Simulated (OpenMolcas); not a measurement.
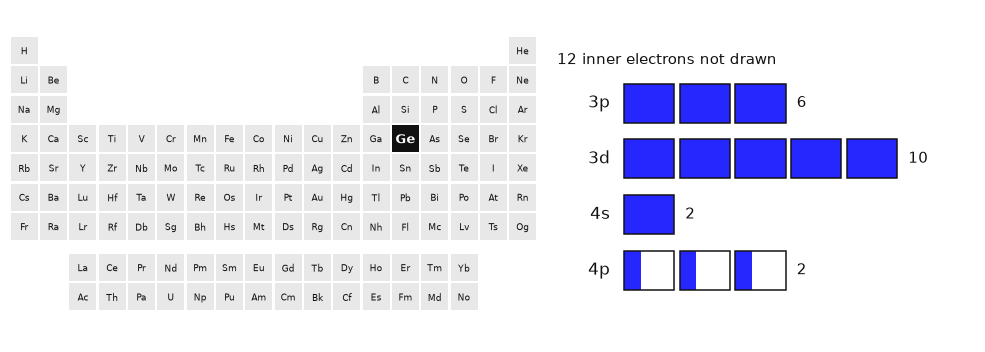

Fig. 1: Left, the place of germanium in the periodic table; right, the outer shells of the leading configuration of the lowest level: a box for each of the 2l + 1 orbitals, shaded by the share of the shell that is filled, with the electron count at the right.

## Run report: Ge, multiconfigurational calculation

System: Ge.
Method: state-averaged SS-CASPT2, IPEA shift 0.5, imaginary shift 0.1 hartree, closed shells 3d 4s correlated, active space 2 electrons in the shell 4p, basis ANO-R2, X2C scalar Hamiltonian, spin-orbit coupling by RASSI with atomic mean-field integrals (OpenMolcas).

### Input file
```
&GATEWAY
Coord
1

Ge 0.0 0.0 0.0
Basis=ANO-R2
Group=XYZ
NoMove
AngMom=0.0 0.0 0.0
AMFI
&SEWARD
&RASSCF
FileOrb=start.orb
Symmetry=1
Spin=3
nActEl=2 0 0
Inactive=9 6
Ras2=0 3
CIRoot=3 3 1
SDav=3
CIMx=300
Iter=120 100
PrWF=0.3
OrbListing=Nothing
MaxOrb=0
Atom
>>> COPY $Project.JobIph JOB001
&RASSCF
FileOrb=start.orb
Symmetry=1
Spin=1
nActEl=2 0 0
Inactive=9 6
Ras2=0 3
CIRoot=6 6 1
SDav=6
CIMx=300
Iter=120 100
PrWF=0.3
OrbListing=Nothing
MaxOrb=0
Atom
>>> COPY $Project.JobIph JOB002
&RASSI
NrOfJobIphs=2 3 6
1 2 3
1 2 3 4 5 6
IphNames
JOB001
JOB002
EJob
SpinOrbit
DIPRint=1.0
SOCoupling=1000.0
Subsets=2
MEES
Property=10
'ANGMOM' 1 'ANGMOM' 2 'ANGMOM' 3 'MLTPL  1' 1 'MLTPL  1' 2 'MLTPL  1' 3
'AMFI' 1 'AMFI' 2 'AMFI' 3 'MLTPL  2' 6
SOProperty=3
'ANGMOM' 1 'ANGMOM' 2 'ANGMOM' 3
>>> COPY JOB001 $Project.JobIph
&CASPT2
Multistate=3 1 2 3
Frozen=3 6
IPEA=0.5
Imaginary=0.1
MaxIter=60
WThr=0.0 0.3 0.05
PrWF=0.5
NoMix
>>> COPY JOB002 $Project.JobIph
&CASPT2
Multistate=6 1 2 3 4 5 6
Frozen=3 6
IPEA=0.5
Imaginary=0.1
MaxIter=60
WThr=0.0 0.3 0.05
PrWF=0.5
NoMix
```

The file start.orb holds starting orbitals from an earlier step. A driver script formed the levels outside the program, from RASSI's spin-orbit matrix and the CASPT2 energies (for multi-state variants, the effective Hamiltonian), averaged over the components of each term or state. The log and the time are those of the CASPT2 step.

Hardware: 1 CPU thread, shared host.

### Log (extracts)
```
--- CASPT2 ---
Orbital specifications:
      -----------------------

      Symmetry species                           1   2
                                                ag  au
      Frozen orbitals                            3   6
      Inactive orbitals                          6   0
      Active orbitals                            0   3
      Secondary orbitals                        26  27
      Deleted orbitals                           0   0
      Number of basis functions                 35  36
Type of calculation                        MS-CASPT2
      Fock operator                              state-specific
      IPEA shift                                 0.50
      Real shift                                 0.00
      Imaginary shift                            0.10
      The input orbitals will be transformed to quasi-canonical
Reference energy:       -2097.1092805487
      E2 (Non-variational):      -0.5246355276
      Shift correction:          -0.0002016535
      E2 (Variational):          -0.5248371811
      Total energy:           -2097.6341177297
      Residual norm:              0.0000008829
      Reference weight:           0.93801
      Contributions to the CASPT2 correlation energy
      Active & Virtual Only:         -0.0040790850
      One Inactive Excited:          -0.0506114201
      Two Inactive Excited:          -0.4699450224
Reference energy:       -2097.1092805487
      E2 (Non-variational):      -0.5246355276
      Shift correction:          -0.0002016535
      E2 (Variational):          -0.5248371811
      Total energy:           -2097.6341177297
      Residual norm:              0.0000008829
      Reference weight:           0.93801
      Contributions to the CASPT2 correlation energy
      Active & Virtual Only:         -0.0040790850
      One Inactive Excited:          -0.0506114201
      Two Inactive Excited:          -0.4699450224
::    CASPT2 Root  1     Total energy:  -2097.63411773
::    CASPT2 Root  2     Total energy:  -2097.63411773
::    CASPT2 Root  3     Total energy:  -2097.63411773
::    MS-CASPT2 Root  1     Total energy:  -2097.63411773
::    MS-CASPT2 Root  2     Total energy:  -2097.63411773
::    MS-CASPT2 Root  3     Total energy:  -2097.63411773
--- CASPT2 ---
Orbital specifications:
      -----------------------

      Symmetry species                           1   2
                                                ag  au
      Frozen orbitals                            3   6
      Inactive orbitals                          6   0
      Active orbitals                            0   3
      Secondary orbitals                        26  27
      Deleted orbitals                           0   0
      Number of basis functions                 35  36
Type of calculation                        MS-CASPT2
      Fock operator                              state-specific
      IPEA shift                                 0.50
      Real shift                                 0.00
      Imaginary shift                            0.10
      The input orbitals will be transformed to quasi-canonical
Reference energy:       -2097.0705491288
      E2 (Non-variational):      -0.5335781257
      Shift correction:          -0.0002649074
      E2 (Variational):          -0.5338430331
      Total energy:           -2097.6043921619
      Residual norm:              0.0000004716
      Reference weight:           0.93126
      Contributions to the CASPT2 correlation energy
      Active & Virtual Only:         -0.0097956515
      One Inactive Excited:          -0.0529930997
      Two Inactive Excited:          -0.4707893745
Reference energy:       -2097.0705491288
      E2 (Non-variational):      -0.5335544881
      Shift correction:          -0.0002647264
      E2 (Variational):          -0.5338192145
      Total energy:           -2097.6043683434
      Residual norm:              0.0000004688
      Reference weight:           0.93128
      Contributions to the CASPT2 correlation energy
      Active & Virtual Only:         -0.0097956866
      One Inactive Excited:          -0.0529956826
      Two Inactive Excited:          -0.4707631190
::    CASPT2 Root  1     Total energy:  -2097.60439216
::    CASPT2 Root  2     Total energy:  -2097.60436834
::    CASPT2 Root  3     Total energy:  -2097.60434804
::    CASPT2 Root  4     Total energy:  -2097.60439006
::    CASPT2 Root  5     Total energy:  -2097.60380824
::    CASPT2 Root  6     Total energy:  -2097.55888034
::    MS-CASPT2 Root  1     Total energy:  -2097.60448662
::    MS-CASPT2 Root  2     Total energy:  -2097.60440615
::    MS-CASPT2 Root  3     Total energy:  -2097.60435314
::    MS-CASPT2 Root  4     Total energy:  -2097.60427900
::    MS-CASPT2 Root  5     Total energy:  -2097.60387514
::    MS-CASPT2 Root  6     Total energy:  -2097.55878714
```

### Spin-orbit levels, grouped by J and assigned

```
Configuration  Level  E (cm⁻¹)  LS purity (%)  Landé g
          4p²    ³P₀         0            100        –
          4p²    ³P₁       487            100    1.501
          4p²    ³P₂     1,254             99    1.497
          4p²    ¹D₂     7,503             99    1.004
          4p²    ¹S₀    17,490            100        –
```

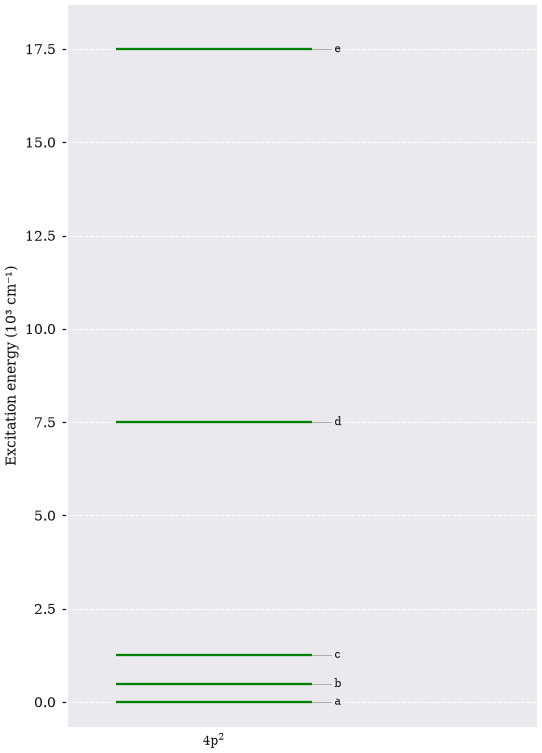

Fig. 2: The lowest computed levels of the Ge atom, 5 of them lettered. a: 4p² ³P₀ at 0; b: 4p² ³P₁ at 487 cm⁻¹; c: 4p² ³P₂ at 1,250 cm⁻¹; d: 4p² ¹D₂ at 7,500 cm⁻¹; e: 4p² ¹S₀ at 17,500 cm⁻¹.

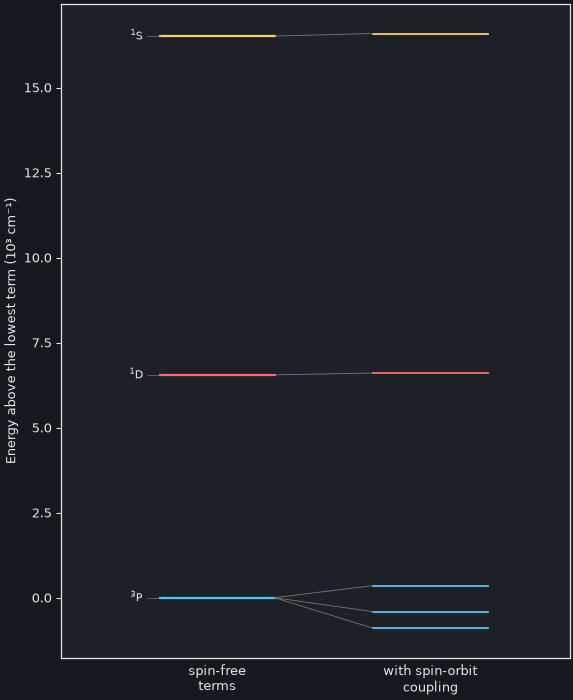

Fig. 3: Terms of the Ge atom without and with spin-orbit coupling; the J values are left off. ³P (at 0) splits over 1,250 cm⁻¹ into J = 0, 1, 2 from the bottom up (normal); ¹D (at 6,550 cm⁻¹) gives the one level J = 2; ¹S (at 16,500 cm⁻¹) gives the one level J = 0. The ground level lies 897 cm⁻¹ below the lowest term.

### Key numbers

| quantity | value |
| --- | --- |
| outcome | converged |
| lowest level | 4p² ³P₀ |
| first excited level | 4p² ³P₁, 487 cm⁻¹ (measured: 557) |
| energy of the lowest spin-free term | −2097.63412 hartree |
| energy of the lowest spin-orbit level | −2097.63821 hartree |
| CASPT2 correlation energy | −0.5248 hartree |
| largest spread among components of a term | 128.2 cm⁻¹ |
| lowest reference weight | 0.922 |
| wall time | 1.6 s |

### Remarks

The components of ¹D, which symmetry makes degenerate, are split by 128 cm⁻¹ in CASPT2. This is an artefact; the levels of such states rest on averages and are uncertain by about as much. The run is of multi-state type; this report uses its single-state energies. Limits: closed s shell leaves the highest p terms too high; only configurations of the active space are included.
